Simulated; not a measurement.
## Molecular dynamics, with input and output: C2H8AlClS (part 1 of 2)

- system: C2H8AlClS, SMILES [CH3][Al-]([CH3])([SH2+])[Cl]
- method: RKS BLYP-d3bjatm/6-31G*

The geometry comes from this level: PBE0-D4/def2-TZVP. Figures and captions count atoms from 1; the log counts them from 0 in places.

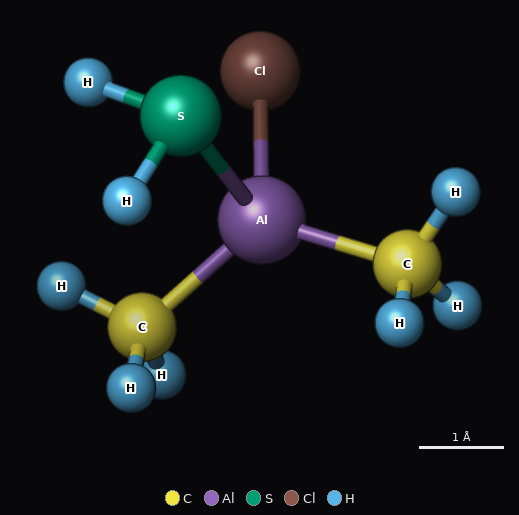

*The structure as given in the input (ball-and-stick view, seen at a tilt). Sticks mark near contacts.*

**Input file**
```yaml
crystal:
  periodic: [false, false, false]
  atoms:
    - {symbol: C, position_ang: [-1.617350, -0.603266, -0.435699]}
    - {symbol: Al, position_ang: [0.124554, 0.283056, -0.521964]}
    - {symbol: C, position_ang: [1.817652, -0.689870, -0.538942]}
    - {symbol: S, position_ang: [0.249950, 1.358022, 1.806255]}
    - {symbol: Cl, position_ang: [0.125071, 2.196448, -1.500686]}
    - {symbol: H, position_ang: [-1.636955, -1.409134, 0.305414]}
    - {symbol: H, position_ang: [-2.429764, 0.091316, -0.203206]}
    - {symbol: H, position_ang: [-1.858607, -1.057565, -1.402810]}
    - {symbol: H, position_ang: [1.972258, -1.169004, -1.511601]}
    - {symbol: H, position_ang: [1.847265, -1.484634, 0.213609]}
    - {symbol: H, position_ang: [2.673323, -0.030800, -0.368450]}
    - {symbol: H, position_ang: [-0.877019, 2.070497, 1.641054]}
    - {symbol: H, position_ang: [-0.369977, 0.410335, 2.531824]}
basis:
  gaussian: {orbitals: "6-31G*"}
hamiltonian: {xc: {name: BLYP}, dispersion: d3bjatm}
md: {timestep: 0.5 fs, n_steps: 30, ensemble: nvt_nose_hoover, temperature: 300, initial_velocities: maxwell_boltzmann, seed: 222}
```

Launch command:
```bash
dft run in.yaml --threads 4 --pin off --events-out ev --progress --plain --max-ram 10444MiB
```

**Log**
```
Functional definition: BLYP
  name "BLYP"
  cite "Becke, Phys. Rev. A 38, 3098 (1988) doi:10.1103/PhysRevA.38.3098"
  cite "Lee, Yang & Parr, Phys. Rev. B 37, 785 (1988) doi:10.1103/PhysRevB.37.785"
  parameter beta = 0.0042
  parameter a = 0.04918
  parameter b = 0.132
  parameter c = 0.2533
  parameter d = 0.349
  exchange = b88_x(beta = beta)
  correlation = lyp_c(a = a, b = b, c = c, d = d)
1339 factors; their error is unknown
mean field evaluation 1: about -32143.6017 eV, gradient 7.9e1 eV
mean field evaluation 2: about -32085.3646 eV, gradient 1.3e2 eV
mean field evaluation 4: about -32158.2738 eV, gradient 1.1e1 eV
mean field evaluation 8: about -32158.6812 eV, gradient 1.1e-1 eV
mean field evaluation 16: about -32158.6185 eV, gradient 4.5e-4 eV
mean field -32158.61848972 eV, -1181.8074316028 hartree, gradient 4.7e-5 eV, S^2 0.000000; 0 other end points of the search recorded, 0 dependent functions left out
the calculation of the forces begins
reference -32158.61888138 eV, -1181.8074459959 hartree; 33, 33 occupied and 70, 70 virtual orbitals, 1339 factors
md step     0: t =     0.00 fs  T =   300.0 K  F+E_penalty+E_count = -32159.32218814 eV  E_kin = 0.426558 eV  conserved = -32158.89563015 eV  (28 SCF iters)
these checks for a lower state are left out or cut short: starts, cluster_reference, orbital_swaps, neighbouring_geometries, increment
1339 factors; their error is unknown
mean field -32158.62015153 eV, -1181.8074926730 hartree, gradient 2.1e-5 eV, S^2 0.000000; 0 other end points of the search recorded, 0 dependent functions left out
the calculation of the forces begins
reference -32158.62054373 eV, -1181.8075070863 hartree; 33, 33 occupied and 70, 70 virtual orbitals, 1339 factors
md step     1: t =     0.50 fs  T =   301.2 K  F+E_penalty+E_count = -32159.32374229 eV  E_kin = 0.428271 eV  conserved = -32158.89547131 eV  (29 SCF iters)
[... from here on the SCF iterations and repeated set-up lines of each step are left out, up to the last step ...]
md step     2: t =     1.00 fs  T =   286.3 K  F+E_penalty+E_count = -32159.30198152 eV  E_kin = 0.407027 eV  conserved = -32158.89495495 eV  (29 SCF iters)
md step     3: t =     1.50 fs  T =   260.2 K  F+E_penalty+E_count = -32159.26430932 eV  E_kin = 0.370014 eV  conserved = -32158.89429645 eV  (29 SCF iters)
md step     4: t =     2.00 fs  T =   230.0 K  F+E_penalty+E_count = -32159.22064438 eV  E_kin = 0.326969 eV  conserved = -32158.89368004 eV  (30 SCF iters)
md step     5: t =     2.50 fs  T =   202.1 K  F+E_penalty+E_count = -32159.18051646 eV  E_kin = 0.287307 eV  conserved = -32158.89322021 eV  (30 SCF iters)
md step     6: t =     3.00 fs  T =   181.6 K  F+E_penalty+E_count = -32159.15116552 eV  E_kin = 0.258221 eV  conserved = -32158.89296476 eV  (30 SCF iters)
md step     7: t =     3.50 fs  T =   171.5 K  F+E_penalty+E_count = -32159.13668202 eV  E_kin = 0.243802 eV  conserved = -32158.89291488 eV  (31 SCF iters)
md step     8: t =     4.00 fs  T =   172.2 K  F+E_penalty+E_count = -32159.13789217 eV  E_kin = 0.244893 eV  conserved = -32158.89305297 eV  (30 SCF iters)
md step     9: t =     4.50 fs  T =   182.4 K  F+E_penalty+E_count = -32159.15260438 eV  E_kin = 0.259327 eV  conserved = -32158.89335668 eV  (29 SCF iters)
md step    10: t =     5.00 fs  T =   198.6 K  F+E_penalty+E_count = -32159.17600313 eV  E_kin = 0.282320 eV  conserved = -32158.89379444 eV  (28 SCF iters)
md step    11: t =     5.50 fs  T =   216.0 K  F+E_penalty+E_count = -32159.20124312 eV  E_kin = 0.307086 eV  conserved = -32158.89430761 eV  (28 SCF iters)
md step    12: t =     6.00 fs  T =   229.2 K  F+E_penalty+E_count = -32159.22050196 eV  E_kin = 0.325915 eV  conserved = -32158.89478524 eV  (30 SCF iters)
md step    13: t =     6.50 fs  T =   233.5 K  F+E_penalty+E_count = -32159.22678118 eV  E_kin = 0.331965 eV  conserved = -32158.89506804 eV  (30 SCF iters)
md step    14: t =     7.00 fs  T =   226.3 K  F+E_penalty+E_count = -32159.21638733 eV  E_kin = 0.321707 eV  conserved = -32158.89498821 eV  (30 SCF iters)
md step    15: t =     7.50 fs  T =   209.1 K  F+E_penalty+E_count = -32159.19137051 eV  E_kin = 0.297262 eV  conserved = -32158.89447341 eV  (30 SCF iters)
md step    16: t =     8.00 fs  T =   187.9 K  F+E_penalty+E_count = -32159.16038069 eV  E_kin = 0.267143 eV  conserved = -32158.89365981 eV  (30 SCF iters)
md step    17: t =     8.50 fs  T =   171.5 K  F+E_penalty+E_count = -32159.13634706 eV  E_kin = 0.243915 eV  conserved = -32158.89290979 eV  (30 SCF iters)
md step    18: t =     9.00 fs  T =   168.0 K  F+E_penalty+E_count = -32159.13091105 eV  E_kin = 0.238811 eV  conserved = -32158.89263575 eV  (29 SCF iters)
md step    19: t =     9.50 fs  T =   180.0 K  F+E_penalty+E_count = -32159.14828600 eV  E_kin = 0.255869 eV  conserved = -32158.89301774 eV  (30 SCF iters)
md step    20: t =    10.00 fs  T =   203.6 K  F+E_penalty+E_count = -32159.18262873 eV  E_kin = 0.289448 eV  conserved = -32158.89385849 eV  (29 SCF iters)
md step    21: t =    10.50 fs  T =   230.0 K  F+E_penalty+E_count = -32159.22094347 eV  E_kin = 0.326983 eV  conserved = -32158.89473100 eV  (29 SCF iters)
md step    22: t =    11.00 fs  T =   249.7 K  F+E_penalty+E_count = -32159.24945286 eV  E_kin = 0.355066 eV  conserved = -32158.89526293 eV  (30 SCF iters)
md step    23: t =    11.50 fs  T =   256.7 K  F+E_penalty+E_count = -32159.25930957 eV  E_kin = 0.364984 eV  conserved = -32158.89531719 eV  (28 SCF iters)
md step    24: t =    12.00 fs  T =   249.7 K  F+E_penalty+E_count = -32159.24891152 eV  E_kin = 0.355041 eV  conserved = -32158.89497981 eV  (28 SCF iters)
md step    25: t =    12.50 fs  T =   231.8 K  F+E_penalty+E_count = -32159.22282193 eV  E_kin = 0.329601 eV  conserved = -32158.89444487 eV  (30 SCF iters)
md step    26: t =    13.00 fs  T =   208.4 K  F+E_penalty+E_count = -32159.18892141 eV  E_kin = 0.296353 eV  conserved = -32158.89390094 eV  (30 SCF iters)
md step    27: t =    13.50 fs  T =   185.3 K  F+E_penalty+E_count = -32159.15549333 eV  E_kin = 0.263455 eV  conserved = -32158.89347266 eV  (30 SCF iters)
md step    28: t =    14.00 fs  T =   167.1 K  F+E_penalty+E_count = -32159.12920913 eV  E_kin = 0.237529 eV  conserved = -32158.89320977 eV  (30 SCF iters)
md step    29: t =    14.50 fs  T =   156.6 K  F+E_penalty+E_count = -32159.11422381 eV  E_kin = 0.222734 eV  conserved = -32158.89311297 eV  (30 SCF iters)
these checks for a lower state are left out or cut short: starts, cluster_reference, orbital_swaps, neighbouring_geometries, increment
1339 factors; their error is unknown
mean field -32158.41452867 eV, -1181.7999361723 hartree, gradient 2.6e-5 eV, S^2 0.000000; 0 other end points of the search recorded, 0 dependent functions left out
the calculation of the forces begins
reference -32158.41492311 eV, -1181.7999506678 hartree; 33, 33 occupied and 70, 70 virtual orbitals, 1339 factors
1339 factors; their error is unknown
mean field evaluation 256: about -32158.4324 eV, gradient 3.9e0 eV
mean field -32158.41452867 eV, -1181.7999361723 hartree, gradient 2.6e-5 eV, S^2 0.000000; 1 other end points of the search recorded, 0 dependent functions left out
the calculation of the forces begins
reference -32158.41492311 eV, -1181.7999506678 hartree; 33, 33 occupied and 70, 70 virtual orbitals, 1339 factors
md step    30: t =    15.00 fs  T =   155.2 K  F+E_penalty+E_count = -32159.11207392 eV  E_kin = 0.220629 eV  conserved = -32158.89316288 eV  (30 SCF iters)
```

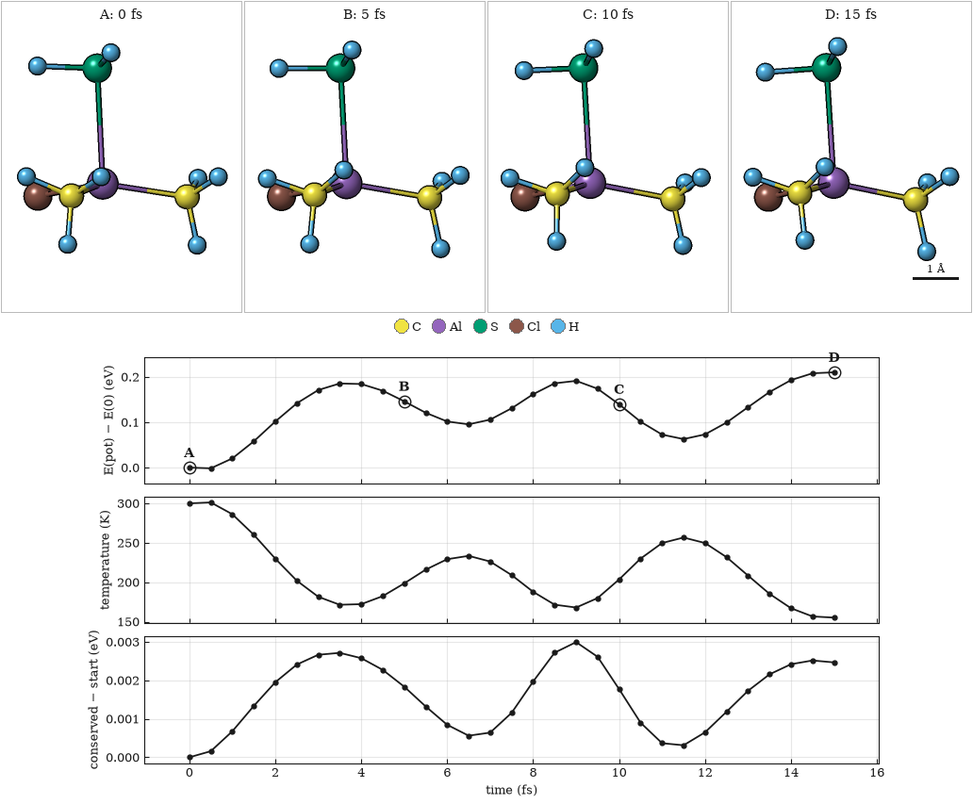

*Frames of the molecular dynamics (ball-and-stick, seen at a tilt) above the curves, on which the letters mark them.*

The trajectory kept here has 31 frames over 15 fs. The temperature starts at 300 K, ranges from 155 to 301 K and averages 201 K over the second half. The potential energy ends 0.210 eV above its first value. The conserved quantity stays within 0.003 eV. After an unweighted best fit of the last frame on the first, the root-mean-square displacement is 0.14 Å.

```
Total energy: -32159.11246836 eV, -1181.8255849828 hartree
Atom 0 at    -1.653982    -0.571597    -0.370504 Å, force     0.236992    -0.919837    -0.225973 eV/Å
Atom 1 at     0.125396     0.251660    -0.491733 Å, force     0.122281     0.365883    -0.601678 eV/Å
Atom 2 at     1.864184    -0.619875    -0.640817 Å, force     0.506328    -2.239965     0.110692 eV/Å
Atom 3 at     0.209915     1.334911     1.827085 Å, force    -0.163891     0.276207     0.123426 eV/Å
Atom 4 at     0.159224     2.203001    -1.531063 Å, force    -0.125484    -0.092144     0.186296 eV/Å
Atom 5 at    -1.726212    -1.250563     0.490587 Å, force     0.065848    -0.033872     0.411446 eV/Å
Atom 6 at    -2.433534     0.184925    -0.240626 Å, force    -0.336373     0.073414    -0.284345 eV/Å
Atom 7 at    -1.872892    -1.270861    -1.223034 Å, force    -0.066929     0.758974     0.159941 eV/Å
Atom 8 at     1.944236    -1.229562    -1.645349 Å, force     0.044891     1.094133     1.515533 eV/Å
Atom 9 at     1.943664    -1.435703     0.197211 Å, force    -0.019185     1.022022    -1.145849 eV/Å
Atom 10 at     2.758492     0.037361    -0.508671 Å, force    -0.435720    -0.266366    -0.300194 eV/Å
Atom 11 at    -0.915608     2.048425     1.507118 Å, force     0.172883    -0.099761     0.203423 eV/Å
Atom 12 at    -0.445910     0.470600     2.662260 Å, force    -0.001640     0.061312    -0.152716 eV/Å
Dipole moment:    -0.276860    -0.331539     0.948044 e Å
```

**Trajectory as extended XYZ (Å, eV, eV/Å), 16 of the 31 frames kept, from step=0 to step=30**
```
13
Properties=species:S:1:pos:R:3:forces:R:3 step=0 time_fs=0.0 energy=-32159.32219 temperature=300.0
C    -1.6174   -0.6033   -0.4357    0.0964   0.0862   0.0178
Al    0.1246    0.2831   -0.5220    0.0582  -0.2754  -0.0196
C     1.8177   -0.6899   -0.5389   -0.0956   0.0698  -0.0107
S     0.2500    1.3580    1.8063    0.5100   0.1418  -0.0121
Cl    0.1251    2.1964   -1.5007   -0.0069   0.4529  -0.2617
H    -1.6370   -1.4091    0.3054   -0.0265  -0.2524   0.2301
H    -2.4298    0.0913   -0.2032   -0.2767   0.1905   0.0725
H    -1.8586   -1.0576   -1.4028   -0.0798  -0.1346  -0.2841
H     1.9723   -1.1690   -1.5116    0.0646  -0.1522  -0.2872
H     1.8473   -1.4846    0.2136    0.0299  -0.2503   0.2334
H     2.6733   -0.0308   -0.3684    0.2722   0.1828   0.0545
H    -0.8770    2.0705    1.6411   -0.3533   0.2644  -0.0228
H    -0.3700    0.4103    2.5318   -0.1926  -0.3236   0.2899
13
Properties=species:S:1:pos:R:3:forces:R:3 step=2 time_fs=1.0 energy=-32159.30198 temperature=286.3
C    -1.6186   -0.6018   -0.4303    0.2062   0.1192  -0.5910
Al    0.1244    0.2804   -0.5189    0.0331  -0.1518  -0.1275
C     1.8194   -0.6815   -0.5451    0.1857  -0.9459  -0.3287
S     0.2482    1.3564    1.8070    0.0688   0.1023   0.1258
Cl    0.1274    2.1964   -1.5025   -0.0113   0.4166  -0.2283
H    -1.6288   -1.3794    0.3250   -0.0892  -0.5807   0.3943
H    -2.4291    0.0876   -0.2190   -0.4646   0.4327   0.2043
H    -1.8719   -1.0564   -1.4064    0.0747  -0.1239   0.0619
H     1.9798   -1.1802   -1.5506   -0.1240   0.2848   0.7433
H     1.8373   -1.4947    0.2347    0.0997   0.4032  -0.4646
H     2.6863   -0.0255   -0.3862    0.1229   0.0525   0.0820
H    -0.8932    2.0661    1.6315   -0.0771   0.1315  -0.0046
H    -0.3879    0.4120    2.5446   -0.0249  -0.1406   0.1330
13
Properties=species:S:1:pos:R:3:forces:R:3 step=4 time_fs=2.0 energy=-32159.22064 temperature=230.0
C    -1.6198   -0.6003   -0.4254    0.1652   0.1141  -0.9615
Al    0.1242    0.2777   -0.5159    0.0160  -0.0303  -0.2273
C     1.8213   -0.6738   -0.5516    0.4392  -1.5579  -0.4870
S     0.2464    1.3547    1.8079   -0.3939   0.0533   0.2701
Cl    0.1298    2.1965   -1.5045   -0.0161   0.3785  -0.1944
H    -1.6215   -1.3551    0.3484   -0.1491  -0.7164   0.4021
H    -2.4328    0.0880   -0.2329   -0.4924   0.5271   0.2828
H    -1.8844   -1.0564   -1.4094    0.2141  -0.1187   0.3763
H     1.9862   -1.1888   -1.5828   -0.2528   0.5629   1.4074
H     1.8283   -1.5010    0.2514    0.1772   0.8381  -0.9501
H     2.7004   -0.0198   -0.4031   -0.0710  -0.1001   0.1004
H    -0.9101    2.0629    1.6219    0.2092  -0.0094   0.0221
H    -0.4061    0.4122    2.5586    0.1544   0.0588  -0.0410
13
Properties=species:S:1:pos:R:3:forces:R:3 step=6 time_fs=3.0 energy=-32159.15117 temperature=181.6
C    -1.6208   -0.5987   -0.4212   -0.0297   0.0937  -0.9758
Al    0.1241    0.2750   -0.5129    0.0144   0.0865  -0.3154
C     1.8236   -0.6674   -0.5584    0.6202  -1.7816  -0.5283
S     0.2445    1.3531    1.8088   -0.7805   0.0086   0.3903
Cl    0.1322    2.1966   -1.5064   -0.0221   0.3396  -0.1606
H    -1.6156   -1.3375    0.3754   -0.2064  -0.6303   0.2109
H    -2.4411    0.0933   -0.2442   -0.3322   0.4455   0.3078
H    -1.8949   -1.0576   -1.4089    0.3119  -0.1408   0.5821
H     1.9903   -1.1922   -1.6017   -0.3211   0.6761   1.6970
H     1.8211   -1.4994    0.2592    0.2481   1.0238  -1.1828
H     2.7138   -0.0150   -0.4191   -0.2553  -0.2239   0.1187
H    -0.9250    2.0597    1.6125    0.4435  -0.1204   0.0476
H    -0.4229    0.4131    2.5722    0.3092   0.2232  -0.1915
```

Timing: the run behind this (13 atoms in its input) took 42 s on 4 threads of Arm Neoverse V1. The host was shared, and the program was a development build.
